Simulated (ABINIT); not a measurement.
# Dielectric calculation of GaP (part 1 of 3)

- system: GaP (4 atoms in the cell)
- method: Kohn-Sham DFT of a periodic cell, PBE, PseudoDojo NC SR PBE v0.4.1 standard, no spin polarisation (ABINIT 10.8.3)

The structure derives from a Materials Project entry.

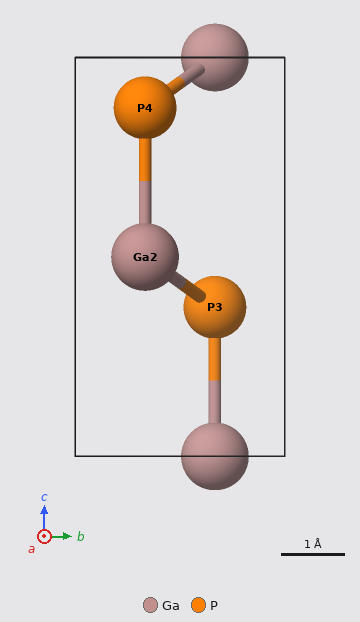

Figure 1. The input geometry (ball-and-stick view of the cell of the calculation, along the a axis; atoms are numbered from 1 in the order of the input). An atom can appear more than once, as a periodic image. Near neighbours in the periodic cell (some may lie outside the picture): Ga has 4 P at 2.36 to 2.37 Å; P has 4 Ga at 2.36 to 2.37 Å.

### Input
```
ndtset 3

pp_dirpath "./"
pseudos "Ga.upf, P.upf"

acell 7.2597965397 7.2597965398 11.9675084254
rprim
     1.0000000000     0.0000000000     0.0000000000
    -0.5000000000     0.8660254038     0.0000000000
     0.0000000000     0.0000000000     1.0000000000
ntypat 2
znucl 31 15
natom 4
typat 1 1 2 2
xred
            1/3            2/3   0.0000544900
            2/3            1/3   0.5000544900
            1/3            2/3   0.3739455100
            2/3            1/3   0.8739455100

ecut 40.0

ngkpt 6 6 4
nshiftk 1
shiftk 0.0 0.0 0.5

ixc 11

nband 18
occopt 1

nstep 80
diemac 6.0

prteig 0
prtebands 0
prtwf 0
prtden 0
prtpot 0

kptopt1 1
tolvrs1 1.0e-15
prtwf1 1

iscf2 -3
rfelfd2 2
rfdir2 1 1 1
getwfk2 1
kptopt2 2
nqpt2 1
qpt2 0.0 0.0 0.0
tolwfr2 1.0e-18
prtwf2 1

rfelfd3 3
rfdir3 1 1 1
getwfk3 1
getddk3 2
kptopt3 2
nqpt3 1
qpt3 0.0 0.0 0.0
tolvrs3 1.0e-10
```

### File mrgddb.in
```
merged_DDB
GaP
2
runo_DS1_DDB
runo_DS3_DDB
```

### File anaddb.abi
```
ddb_filepath "merged_DDB"
output_file "anaddb.abo"
outdata_prefix "ana"
asr 1
chneut 1
dipdip 1
dieflag 2
enunit 0
```

Machine: 4 threads of Arm Neoverse V2, 24 GiB of memory available, shared host.

Launched with:
```bash
mpirun --bind-to none -np 4 abinit run.abi > log 2>&1
mrgddb < mrgddb.in > mrgddb.log 2>&1
anaddb anaddb.abi > anaddb.log 2>&1
```

### Output
```
.Version 10.8.3 of ABINIT
 DATASET    1 : space group P6_3 m c (#186); Bravais hP (primitive hexag.)
================================================================================
 Values of the parameters that define the memory need for DATASET  1.
     intxc =       0    ionmov =       0      iscf =       7    lmnmax =       6
     lnmax =       6     mgfft =      72  mpssoang =       3    mqgrid =    3408
     natom =       4  nloc_mem =       1    nspden =       1   nspinor =       1
    nsppol =       1      nsym =      12    n1xccc =    2501    ntypat =       2
    occopt =       1   xclevel =       2
       mpw =        6630          nfft =      145800          nkpt =          14
================================================================================
================================================================================

 DATASET    2 : space group P6_3 m c (#186); Bravais hP (primitive hexag.)
================================================================================
 Values of the parameters that define the memory need for DATASET  2 (RF).
     intxc =       0      iscf =      -3    lmnmax =       6     lnmax =       6
     mgfft =      72  mpssoang =       3    mqgrid =    3408     natom =       4
  nloc_mem =       1    nspden =       1   nspinor =       1    nsppol =       1
      nsym =      12    n1xccc =    2501    ntypat =       2    occopt =       1
   xclevel =       2
      nfft =      145800          nkpt =          72
================================================================================
================================================================================

 DATASET    3 : space group P6_3 m c (#186); Bravais hP (primitive hexag.)
================================================================================
 Values of the parameters that define the memory need for DATASET  3 (RF).
     intxc =       0      iscf =       7    lmnmax =       6     lnmax =       6
     mgfft =      72  mpssoang =       3    mqgrid =    3408     natom =       4
  nloc_mem =       1    nspden =       1   nspinor =       1    nsppol =       1
      nsym =      12    n1xccc =    2501    ntypat =       2    occopt =       1
   xclevel =       2
      nfft =      145800          nkpt =          72
================================================================================
================================================================================

--------------------------------------------------------------------------------
------------- Echo of variables that govern the present computation ------------
--------------------------------------------------------------------------------
 -outvars: echo values of preprocessed input variables --------
            acell      7.2597965397E+00  7.2597965398E+00  1.1967508425E+01 Bohr
              amu      6.97230000E+01  3.09737620E+01
           diemac      6.00000000E+00
             ecut      4.00000000E+01 Hartree
           getddk1          0
           getddk2          0
           getddk3          2
           getwfk1          0
           getwfk2          1
           getwfk3          1
             iscf1          7
             iscf2         -3
             iscf3          7
              ixc          11
           jdtset        1    2    3
                       outvar_i_n : Printing only first  50 k-points.
           kptopt1          1
           kptopt2          2
           kptopt3          2
         kptrlatt        6    0    0      0    6    0      0    0    4
          kptrlen      4.35587792E+01
            natom           4
            nband1         18
            nband2         18
            nband3         18
           ndtset           3
            ngfft          45      45      72
             nkpt1         14
             nkpt2         72
             nkpt3         72
             nqpt1          0
             nqpt2          1
             nqpt3          1
            nstep          80
             nsym          12
           ntypat           2
        optdriver1          0
        optdriver2          1
        optdriver3          1
           prtden           0
        prtebands           0
           prteig           0
            prtwf1          1
            prtwf2          1
            prtwf3          0
           rfelfd1          0
           rfelfd2          2
           rfelfd3          3
            rprim      1.0000000000E+00  0.0000000000E+00  0.0000000000E+00
                      -5.0000000000E-01  8.6602540380E-01  0.0000000000E+00
                       0.0000000000E+00  0.0000000000E+00  1.0000000000E+00
           shiftk      0.00000000E+00  0.00000000E+00  5.00000000E-01
          spgroup         186
           tolvrs1     1.00000000E-15
           tolvrs2     0.00000000E+00
           tolvrs3     1.00000000E-10
           tolwfr1     0.00000000E+00
           tolwfr2     1.00000000E-18
           tolwfr3     0.00000000E+00
            typat      1  1  2  2
                       outvars : Printing only first  50 k-points.
           xangst     -1.7639547899E-11  2.2180174307E+00  3.4508150422E-04
                       1.9208594410E+00  1.1090087154E+00  3.1668114444E+00
                      -1.7639547899E-11  2.2180174307E+00  2.3681717579E+00
                       1.9208594410E+00  1.1090087154E+00  5.5346381208E+00
            xcart     -3.3333914514E-11  4.1914454866E+00  6.5210953410E-04
                       3.6298982698E+00  2.0957227433E+00  5.9844063222E+00
                      -3.3333914514E-11  4.1914454866E+00  4.4751960416E+00
                       3.6298982698E+00  2.0957227433E+00  1.0458950254E+01
             xred      3.3333333333E-01  6.6666666667E-01  5.4490000000E-05
                       6.6666666667E-01  3.3333333333E-01  5.0005449000E-01
                       3.3333333333E-01  6.6666666667E-01  3.7394551000E-01
                       6.6666666667E-01  3.3333333333E-01  8.7394551000E-01
            znucl       31.00000   15.00000

================================================================================

 chkinp: Checking input parameters for consistency, jdtset=   1.

 chkinp: Checking input parameters for consistency, jdtset=   2.

 chkinp: Checking input parameters for consistency, jdtset=   3.

================================================================================
== DATASET  1 ==================================================================

--- !DatasetInfo
iteration_state: {dtset: 1, }
dimensions: {natom: 4, nkpt: 14, mband: 18, nsppol: 1, nspinor: 1, nspden: 1, mpw: 6630, }
cutoff_energies: {ecut:  40.0, pawecutdg:  -1.0, }
electrons: {nelect:   3.60000000E+01, charge:   0.00000000E+00, occopt:   1.00000000E+00, tsmear:   1.00000000E-02, }
meta: {optdriver: 0, ionmov: 0, optcell: 0, iscf: 7, paral_kgb: 0, }
...

 Exchange-correlation functional for the present dataset will be:
  GGA: Perdew-Burke-Ernzerhof functional - ixc=11
  J.P.Perdew, K.Burke, M.Ernzerhof, PRL 77, 3865 (1996)

 Real(R)+Recip(G) space primitive vectors, cartesian coordinates (Bohr,Bohr^-1):
 R(1)=  7.2597965  0.0000000  0.0000000  G(1)=  0.1377449  0.0795271  0.0000000
 R(2)= -3.6298983  6.2871682  0.0000000  G(2)=  0.0000000  0.1590541  0.0000000
 R(3)=  0.0000000  0.0000000 11.9675084  G(3)=  0.0000000  0.0000000  0.0835596
 Unit cell volume ucvol=  5.4623971E+02 bohr^3
 Angles (23,13,12)=  9.00000000E+01  9.00000000E+01  1.20000000E+02 degrees

 getcut: wavevector=  0.0000  0.0000  0.0000  ngfft=  45  45  72
         ecut(hartree)=     40.000   => boxcut(ratio)=   2.11317

--- Pseudopotential description ------------------------------------------------
- pspini: atom type   1  psp file is ./Ga.upf
  31.00000  13.00000  171031                  znucl, zion, pspdat
12 -101130 2 -1 1902                          pspcod,pspxc,lmax,lloc,mmax
     nproj     2     2     2

- pspini: atom type   2  psp file is ./P.upf
  15.00000   5.00000  171031                  znucl, zion, pspdat
12 -101130 2 -1 1298                          pspcod,pspxc,lmax,lloc,mmax
     nproj     2     2     2

   2.35822942E+03                                ecore*ucvol(ha*bohr**3)
--------------------------------------------------------------------------------

================================================================================

--- !BeginCycle
iteration_state: {dtset: 1, }
solver: {iscf: 7, nstep: 80, nline: 4, wfoptalg: 0, }
tolerances: {tolvrs: 1.00E-15, }
...

     iter   Etot(hartree)      deltaE(h)  residm     vres2
 ETOT  1  -152.97046699971    -1.530E+02 4.886E-01 2.707E+04
 ETOT  2  -159.82692138072    -6.856E+00 1.687E-01 5.136E+04
 ETOT  3  -165.75276428402    -5.926E+00 2.869E-02 8.053E+03
 ETOT  4  -166.31222379480    -5.595E-01 1.204E-02 4.041E+03
 ETOT  5  -166.63390120431    -3.217E-01 2.561E-03 1.634E+03
 ETOT  6  -166.78980205480    -1.559E-01 5.504E-04 4.776E+02
 ETOT  7  -166.84532828667    -5.553E-02 2.778E-04 7.284E+01
 ETOT  8  -166.85509699409    -9.769E-03 8.461E-05 2.230E+00
 ETOT  9  -166.85538812270    -2.911E-04 8.375E-06 1.569E-01
 ETOT 10  -166.85541008146    -2.196E-05 7.670E-07 2.270E-04
 ETOT 11  -166.85541019028    -1.088E-07 3.066E-07 6.734E-05
 ETOT 12  -166.85541020856    -1.829E-08 2.068E-08 3.922E-06
 ETOT 13  -166.85541020954    -9.732E-10 1.171E-08 1.174E-06
 ETOT 14  -166.85541020988    -3.462E-10 7.778E-10 8.740E-09
 ETOT 15  -166.85541020991    -2.478E-11 4.395E-10 7.479E-10
 ETOT 16  -166.85541020991    -3.126E-12 2.956E-11 2.979E-11
 ETOT 17  -166.85541020992    -3.524E-12 1.675E-11 1.223E-12
 ETOT 18  -166.85541020992    -3.439E-12 1.131E-12 1.644E-13
 ETOT 19  -166.85541020992     8.527E-14 6.129E-13 5.030E-15
 ETOT 20  -166.85541020991     4.263E-12 3.070E-14 1.266E-15
 ETOT 21  -166.85541020992    -1.819E-12 1.329E-14 9.213E-18

 At SCF step   21       vres2   =  9.21E-18 < tolvrs=  1.00E-15 =>converged.

 Cartesian components of stress tensor (hartree/bohr^3)
  sigma(1 1)= -9.01895241E-05  sigma(3 2)=  0.00000000E+00
  sigma(2 2)= -9.01895246E-05  sigma(3 1)=  0.00000000E+00
  sigma(3 3)= -8.68421497E-05  sigma(2 1)=  6.21367363E-14

--- !ResultsGS
iteration_state: {dtset: 1, }
comment   : Summary of ground state results
lattice_vectors:
- [  7.2597965,   0.0000000,   0.0000000, ]
- [ -3.6298983,   6.2871682,   0.0000000, ]
- [  0.0000000,   0.0000000,  11.9675084, ]
lattice_lengths: [   7.25980,    7.25980,   11.96751, ]
lattice_angles: [ 90.000,  90.000, 120.000, ] # degrees, (23, 13, 12)
lattice_volume:   5.4623971E+02
convergence: {deltae: -1.819E-12, res2:  9.213E-18, residm:  1.329E-14, diffor: null, }
etotal    :  -1.66855410E+02
entropy   :   0.00000000E+00
fermie    :   1.61439446E-01
cartesian_stress_tensor: # hartree/bohr^3
- [ -9.01895241E-05,   6.21367363E-14,   0.00000000E+00, ]
- [  6.21367363E-14,  -9.01895246E-05,   0.00000000E+00, ]
- [  0.00000000E+00,   0.00000000E+00,  -8.68421497E-05, ]
pressure_GPa:   2.6206E+00
xred      :
- [  3.3333E-01,   6.6667E-01,   5.4490E-05, Ga]
- [  6.6667E-01,   3.3333E-01,   5.0005E-01, Ga]
- [  3.3333E-01,   6.6667E-01,   3.7395E-01,  P]
- [  6.6667E-01,   3.3333E-01,   8.7395E-01,  P]
cartesian_forces: # hartree/bohr
- [  1.48359266E-28,   1.71310525E-28,   6.82754075E-05, ]
- [ -4.45077799E-28,  -1.71310525E-28,   6.82754075E-05, ]
- [ -1.48359266E-28,  -3.42621050E-28,  -6.82754075E-05, ]
- [  4.45077799E-28,   3.42621050E-28,  -6.82754075E-05, ]
force_length_stats: {min:   6.82754075E-05, max:   6.82754075E-05, mean:   6.82754075E-05, }
...

 Integrated electronic density in atomic spheres:
```
